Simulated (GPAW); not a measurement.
# The refractive index n and extinction coefficient k of BaTe

BaTe (space group Fm3̄m, No. 225); a = 6.820 Å. The response was computed with LDA in GPAW, in the random-phase approximation with local fields, on a mesh of 16 × 16 × 16 k-points, with Lorentzian lines of 0.20 eV full width, widened afterwards by a Gaussian of 0.30 eV to dampen the ripples of the k-mesh. The curves follow from the dielectric function.

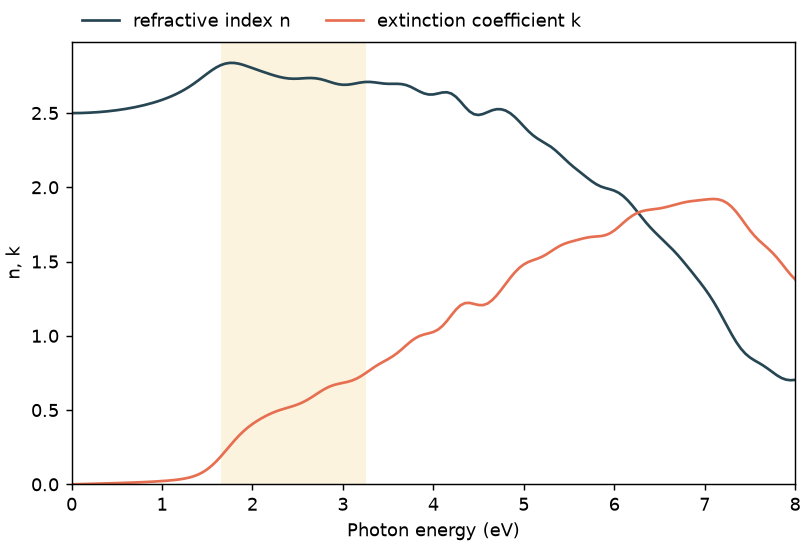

Far below the gap n is 2.50, and at 1 eV it has grown to 2.59. The smallest vertical gap on the mesh is 1.62 eV. n is largest at 1.7 eV, with 2.84. k, which sets how fast the wave dies away, is largest at 7.1 eV (1.92). Visible light is shaded.

Weak waves in the curves can still stem from the k-mesh. Excitons are missing, so measured absorption is stronger near its onset. The smallest gap of all, 1.24 eV on the mesh, is indirect; the weak absorption that sets in there needs phonons and is missing here. LDA as a rule gives too small a gap, while the missing spin–orbit coupling, sizeable for Te, as a rule widens it.

Measured cost of this study's runs, whether or not they are used above (GPAW, LDA, BaTe, 2 atoms, cutoff 500 eV), all on 1 thread of Arm Neoverse V2, shared host:

| run | k-mesh | local-field cutoff | wall time |
| --- | --- | --- | --- |
| SCF | 6×6×6 | – | 4.4 s |
| states at fixed density | 16×16×16 | – | 5.3 min |
| dielectric function | 16×16×16 | 50 eV | 30 s |

Each time is that of one step. Some steps read the files of earlier runs, which need not all be listed here.
